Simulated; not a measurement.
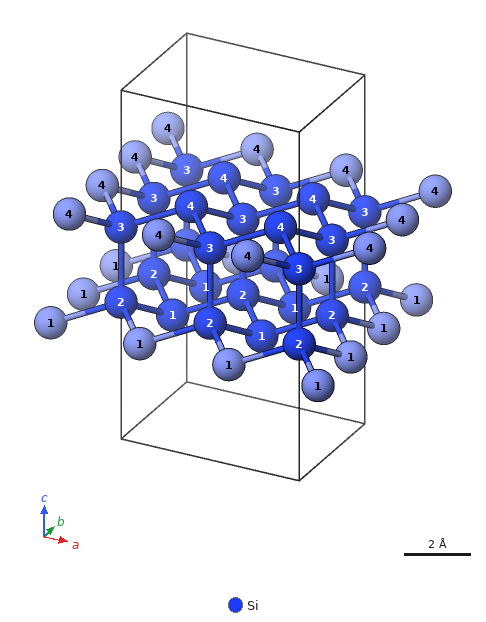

Fig. 1: The input geometry (ball-and-stick view of the 2 × 2 repeat of the cell, with the vacuum cut short, seen slightly off an axis; neighbours outside the cell are drawn fainter; atoms are numbered from 1 in the order of the input).

**Single-point calculation, with input and output: Si**

- system: Si (slab, 4 atoms in the cell)
- method: DFT PBEsol, scalar-relativistic, plane waves, PAW, no spin polarisation

The structure derives from an entry of the Crystallography Open Database. Figures and captions count atoms from 1; the log counts them from 0 in places.

Input file
```yaml
crystal:
  lattice:
    - [3.8421550782, 0.0, 0.0]
    - [-1.9210775391, 3.327403903, 0.0]
    - [0.0, 0.0, 18.921383106]
  atoms:
    - { symbol: Si, position: [0.3333333333, 0.6666666667, 0.3963769434] }
    - { symbol: Si, position: [0.0, 0.0, 0.437826166] }
    - { symbol: Si, position: [0.0, 0.0, 0.562173834] }
    - { symbol: Si, position: [0.6666666667, 0.3333333333, 0.6036230566] }
basis:
  ecutwfc: 420
kpoints:
  mp_grid: { grid: [9, 9, 1] }
hamiltonian:
  xc: pbesol
scf:
  occupations: { method: gaussian, width: 0.05 }
output:
  forces: true
  stress: true
  eigenvalues: true
  write_density: true
  write_potential: true
  elf: true
  volumetric_format: npy
efield:
  axis: 3
  dipole_correction: true
```

Launch command:
```bash
dft run input.yaml --threads 1 --pin off --max-ram 2560MiB --backend cpu --events-out ev --progress --plain --runs-dir out
```

Output
```
Engine: dft, x86_64-unknown-linux-gnu
Pseudopotentials: kind: paw
Pseudopotential: Si, paw, valence charge 4, recommended cutoff 420 eV (normal), Si.paw
Functional definition: PBEsol
  exchange = pbesol_x
  correlation = pbesol_c
Crystal: 4 atoms, lattice volume = 241.899 Å³
Basis set: ecut = 420 eV, 4695 PW (Γ), exchange–correlation on 54×54×256 points (8 copies of the dense FFT grid, shifted against one another)
Bands: 12, of which v1, the nominal top of the filled ones, is band 8 counted from 1 (7 counted from 0)
Symmetry: 6 space group operations
k-points: 12 of 81 (time reversal used)
Non-local potential: Si, projectors of the file, l = 0: 2, l = 1: 2, l = 2: 2
PAW form: soft (Blöchl's): semilocal exchange-correlation on the pseudo side does not see the compensation charge
PAW frozen core: Si, regenerated for the run's functional, and the local potential with it (the file was generated under x = pbe(κ = 0.804, μ = 0.2195149727645171), c = pbe(β = 0.06672455060314922))
PAW one-centre angular grid: Si, 110 points (default); XC on 64 Gauss nodes
Initial density: superposition of atomic densities (neutral atoms: chi_scale 0, normalization atom), corrected by the library's trained network
Initial wavefunctions: pseudopotential atomic-orbital guess
Functional: x = pbesol(κ = 0.804, μ = 0.12345679012345678), c = pbesol(β = 0.046)
SCF iter   1: F=—  HF=-2483.692521 eV  |F-HF|=—  |Δ(HF+E_count)|=         —  Δρ=2.50e-3  dr2=3.89e-2  ethr=1.77e-3  p=0.000 e·Å  D=5.39e-15 V/Å  ΔV_dip=-0.00 eV  dr2_dipole=4.78e-8  V_vac-E_F(+/−)=5.04/5.03 eV  ⟨swp⟩=8.7  Hψ=1244  notcnv=0
efield: sawtooth ramp at fractional position 0.9500 (placed from the atoms, in the widest stretch of the axis that holds none; the zero of the levels goes with the place), width 0.1000; the density the first Hamiltonian is built on has a dipole p = 0.000 e·Å; the dipole correction subtracts the counter field D = 5.39e-15 V/Å, which shifts the + side's vacuum level by -0.00 eV against the − side's; the planar-averaged density in the ramp window peaks in size at 4.2e-5 e/Å³
preconditioner: auto → LDOS  [insulator: Δε(μ)=0.234 eV  Ē_g=7.132 eV  σ=0.050 eV  W_gap=0.67  n_scr=10 (ndim 8)  ℏωp=9.5 eV  f_vac=0.556  D(μ)=1.59/eV (n_scr^D=6)  ε∞_Penn≈2.8  β→1.0]
SCF iter   2: F=—  HF=-2483.683794 eV  |F-HF|=—  |Δ(HF+E_count)|=   8.73e-3  Δρ=1.09e-3  dr2=4.59e-3  ethr=2.43e-4  p=-0.000 e·Å  D=-4.00e-5 V/Å  ΔV_dip=0.00 eV  dr2_dipole=7.74e-7  V_vac-E_F(+/−)=4.90/4.90 eV  ⟨swp⟩=3.3  Hψ=382  notcnv=0
SCF iter   3: F=—  HF=-2483.683472 eV  |F-HF|=—  |Δ(HF+E_count)|=   3.22e-4  Δρ=4.28e-4  dr2=1.18e-3  ethr=2.87e-5  p=0.000 e·Å  D=1.76e-5 V/Å  ΔV_dip=-0.00 eV  dr2_dipole=1.24e-7  V_vac-E_F(+/−)=4.90/4.90 eV  ⟨swp⟩=2.0  Hψ=241  notcnv=0
SCF iter   4: F=—  HF=-2483.683224 eV  |F-HF|=—  |Δ(HF+E_count)|=   2.49e-4  Δρ=9.45e-5  dr2=6.54e-5  ethr=7.39e-6  p=0.000 e·Å  D=9.57e-7 V/Å  ΔV_dip=-0.00 eV  dr2_dipole=1.00e-9  V_vac-E_F(+/−)=4.89/4.89 eV  ⟨swp⟩=2.5  Hψ=235  notcnv=0
SCF iter   5: F=—  HF=-2483.683298 eV  |F-HF|=—  |Δ(HF+E_count)|=   7.39e-5  Δρ=2.64e-5  dr2=2.31e-6  ethr=4.09e-7  p=-0.000 e·Å  D=-5.85e-7 V/Å  ΔV_dip=0.00 eV  dr2_dipole=9.61e-11  V_vac-E_F(+/−)=4.89/4.89 eV  ⟨swp⟩=2.2  Hψ=217  notcnv=0
SCF iter   6: F=—  HF=-2483.683300 eV  |F-HF|=—  |Δ(HF+E_count)|=   2.87e-6  Δρ=5.94e-6  dr2=1.53e-7  ethr=1.44e-8  p=0.000 e·Å  D=3.38e-7 V/Å  ΔV_dip=-0.00 eV  dr2_dipole=6.69e-11  V_vac-E_F(+/−)=4.88/4.88 eV  ⟨swp⟩=2.3  Hψ=238  notcnv=0
SCF iter   7: F=-2483.683301 eV  HF=-2483.683301 eV  |F-HF|=8.57e-9  |Δ(HF+E_count)|=   1.80e-7  Δρ=1.26e-6  dr2=7.67e-9  ethr=6.25e-10  p=-0.000 e·Å  D=-3.54e-7 V/Å  ΔV_dip=0.00 eV  dr2_dipole=4.88e-11  V_vac-E_F(+/−)=4.88/4.88 eV  ⟨swp⟩=12.2  Hψ=1266  notcnv=0
SCF 1 converged in 7 iterations: F = -2483.683301 eV  dr2 = 7.67e-9
  greatest PAW one-centre occupation: 0.669 electrons in one spin orbital (limit 2), on the Si atom at site 0 (counted from 0), in its partial waves of l = 0
WARN: The input density's exchange-correlation potential varies sharply where the density is thin. Do not read a vacuum level from v_tot or v_xc, or from such a field of the output density. On a cell that repeats whose density bears no net charge and no dipole along the vacuum's axis use v_es (v_loc + v_h of the components); under efield.dipole_correction with no amplitude use v_es + v_field, which holds any external_charges[].barrier, or the levels of the report's work_function block, which leave it out; under a non-zero efield.amplitude the vacuum is tilted and has no level; on a cell that repeats and bears such a dipole with no correction it is tilted too, and efield.dipole_correction with no amplitude gives each side of its ramp a level where efield: is served; in a cell that repeats whose density bears a net charge (total_charge, or a fill off its count) it is curved and has none; of a slab under crystal.periodic whose density bears no net charge use v_es, which has a level on each side, short of where the two are joined; of another it falls or rises all the way out and has none; of a slab beside external_charges read slab_vacuum_level instead, which it has where they leave it neutral. The grid or the basis barely resolves most such structure, and the values can differ between equally converged runs; as a rule a tighter scf.convergence.dr2_threshold does not remove it. Where the density itself ripples (under the LDA too) a higher basis.ecutwfc lessens it. The files hold the spikes' plane waves up to the density's cutoff. Files: v_tot and the like, and their columns of v_z.tsv (output.write_potential); v_xc and the like, and their columns of v_comp_z.tsv (output.write_potential_components); where files of the output density stand in their place, no point of their own thin density is over the threshold below, and this is of outcome.potential() and, of a run that writes arrays (npy), the arrays of these names. Measured: with its Gaussian average of σ = 0.25 Å subtracted twice, the exchange-correlation potential is over 0.1 eV at 1 of the grid points where the equally averaged density (valence and model cores) is under 1e-3 e/Å³, and 0.101 eV at the most among them, at an averaged density of 1.1e-7 e/Å³. See output.write_potential in the manual, Limitations
SCF converged after 7 iterations
Free energy (F): -2483.683301 eV
Harris-Foulkes:  -2483.683301 eV  (|F-HF|=8.57e-9)
Internal energy: -2483.681077 eV  (E = F + TS)
E sigma→0 (E₀):  -2483.682189 eV
Entropy (-TS):   -0.002224 eV (-0.556 meV/atom)
Fermi energy:    -1.275466 eV
Dipole field:    D = 0.000008 V/Å  (p = 0.000011 e·Å, saw-weighted, corrected)
Work function:   Φ+ = 4.8824 eV   Φ− = 4.8826 eV
Levels:          The Fermi level and band energies are counted from a zero that moves with the ramp; work functions are not
--- Per-component energies (eV) ---
  E_band       = -93.329112
  E_kinetic    = 156.145937
  E_local      = -2795.329175  (includes V_loc(G=0)·N_el)
  E_nonlocal   = 104.409063
  E_hartree    = 1316.919707
  E_xc         = -215.878475
  E_vxc        = -183.406396  (∫ρ·V_xc dr)
  E_paw        = -1994.860053  (= ΣΔE_a)
  E_vpaw       = -8.984809  (= ΣTr[D̂ρ^β])
  E_aug_tail   = 0.000026  (compensation charges beyond the density's cutoff)
  E_efield     = 0.000000  (sawtooth field / dipole correction)
  E_vefield    = 0.000000  (∫n·V_field dr)
  E_ewald      = 944.785651
  E_core_change = 0.126243  (= ΣΔE_core)
  E_smearing   = -0.002224  (= −TS)
  E_closure    = -0.000000  (closes the sum)
  Σ components = -2483.683301   (vs F -2483.683301, Δ=0.00e0)
--- Forces (eV/Å), atoms counted from 1 ---
  atom   1  Si    -0.00000000     0.00000000     0.53708757
  atom   2  Si    -0.00000000    -0.00000000    -1.10050087
  atom   3  Si     0.00000000     0.00000000     1.10050235
  atom   4  Si     0.00000000    -0.00000000    -0.53709458
  max |Σ_I F_I| component: 5.53e-6 eV/Å
--- Stress (GPa, compression-positive) ---
       -0.937821       0.000000      -0.000000
        0.000000      -0.937821      -0.000000
        0.000000      -0.000000       0.319979
  P = ⅓ Tr σ = -0.5186 GPa (-5.186 kbar)
--- Band table (eV; the first three rows and the last of 12) ---
  k-point 0: bands = ["-12.5119", "-11.2310", "-6.4360", "-2.6541", "-1.9435", "-1.9435", "-1.2905", "-1.2905", "-0.1866", "1.1905", "1.6460", "2.1134"]
  k-point 1: bands = ["-12.3691", "-11.0861", "-6.3768", "-2.9961", "-2.6996", "-2.2444", "-2.1268", "-1.4995", "-0.0743", "1.5864", "1.6986", "2.4506"]
  k-point 2: bands = ["-11.9480", "-10.6587", "-6.3900", "-4.4783", "-4.0031", "-2.7877", "-2.0683", "-1.9595", "-0.4491", "1.0927", "1.4401", "3.2443"]
  k-point 11: bands = ["-9.7861", "-8.4523", "-8.4523", "-7.7196", "-5.1039", "-5.1039", "-3.5989", "-1.3693", "-1.3693", "2.2287", "2.5886", "2.5886"]
```

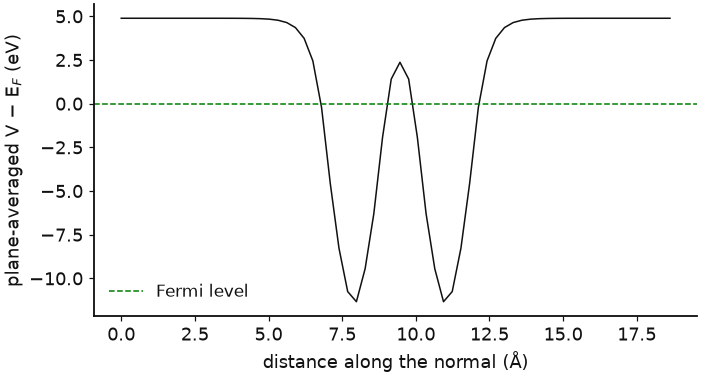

Fig. 2: Plane average of the electrostatic potential energy of an electron across the cell, from the Fermi level. The vacuum level lies 4.88 eV above the Fermi level.

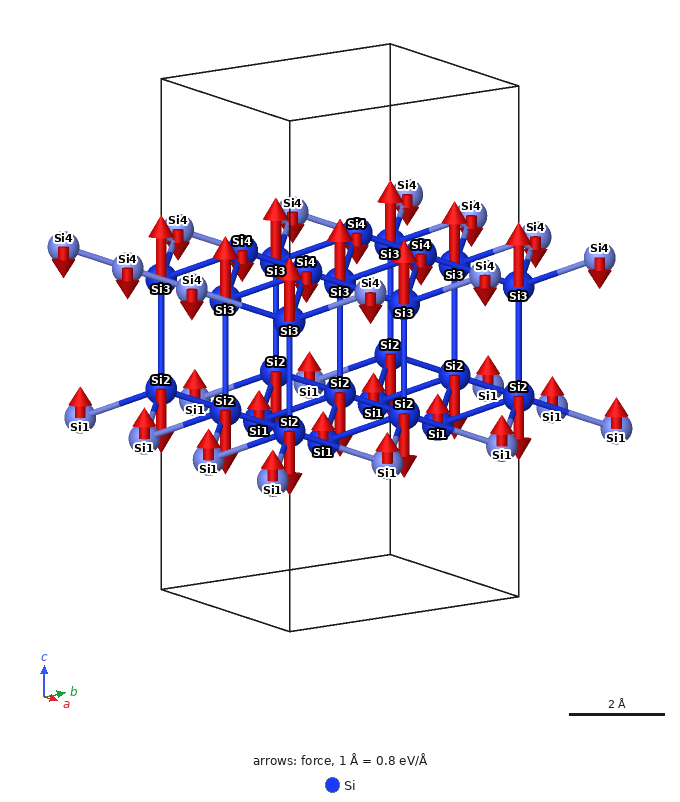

Fig. 3: Forces on the atoms as red arrows (ball-and-stick view of the 2 × 2 repeat of the cell, with the vacuum cut short, seen slightly off an axis; neighbours outside the cell are drawn fainter; atoms are numbered from 1 in the order of the input). The largest act on Si2, Si3 (1.10 eV/Å); Si1, Si4 (0.54 eV/Å). The geometry is not a stationary point of this energy.

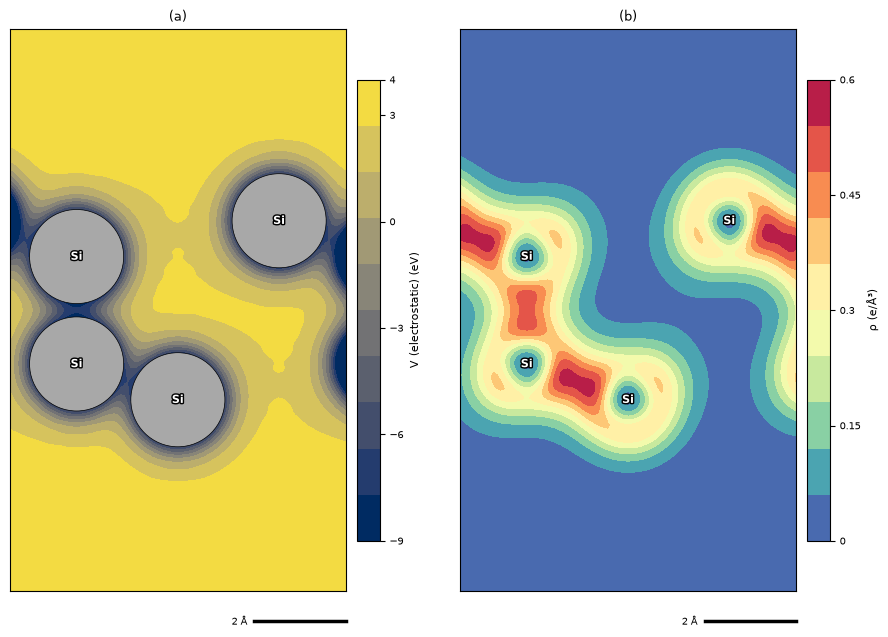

Fig. 4: (a) electrostatic potential (local pseudopotential plus Hartree) felt by an electron; (b) valence pseudo-density on the (110) plane of the calculation cell, a cut from vacuum to vacuum. Grey discs, where drawn, cover atomic cores. The plane passes through Si nuclei. Si–Si (2.35 Å): ρ at the midpoint is about 0.5 e/Å³, a local maximum along the line. The density dies away to nearly zero in the vacuum. In a PAW calculation such maps are meaningful between the atoms, not at the nuclei.

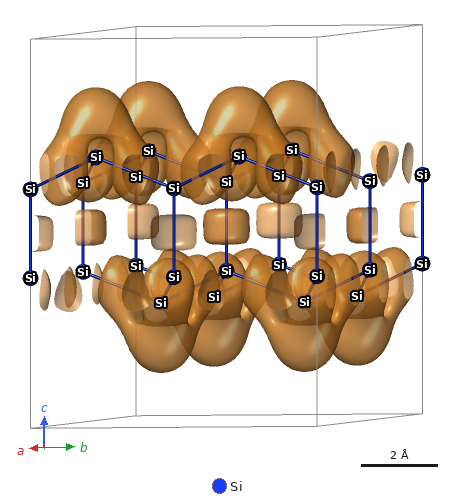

Fig. 5: Isosurface of the electron localisation function at 0.75 (orange), seen at an oblique angle. Only the valence region is drawn (cores and ρ < 0.01 e/Å³ removed). Sticks mark near contacts. Counts are for one cell; the picture repeats the cell along the surface.  Values along the shortest contacts: Si–Si (2.35 Å): the ELF peaks at about 0.90 between the atoms, as expected for localised, shared-pair bonding.

Results in brief

```json
{"quantity": "outcome", "value": "converged"}
{"quantity": "electrons treated", "value": "16"}
{"quantity": "free energy", "value": "−2483.6833 eV"}
{"quantity": "work function, top face", "value": "4.88 eV"}
{"quantity": "work function, bottom face", "value": "4.88 eV"}
{"quantity": "Fermi energy", "value": "−1.275 eV"}
{"quantity": "gap on the k-point mesh", "value": "none (metallic)"}
{"quantity": "work function (upper face)", "value": "4.88 eV"}
{"quantity": "largest force (length of the vector)", "value": "1.101 eV/Å"}
{"quantity": "hardware", "value": "1 thread of Intel Xeon @ 2.70GHz, 189 GiB of memory available, shared host"}
{"quantity": "wall time", "value": "5.7 s"}
{"quantity": "peak memory", "value": "0.39 GiB"}
```

The program warns: the exchange-correlation potential is rough where the density is thin.
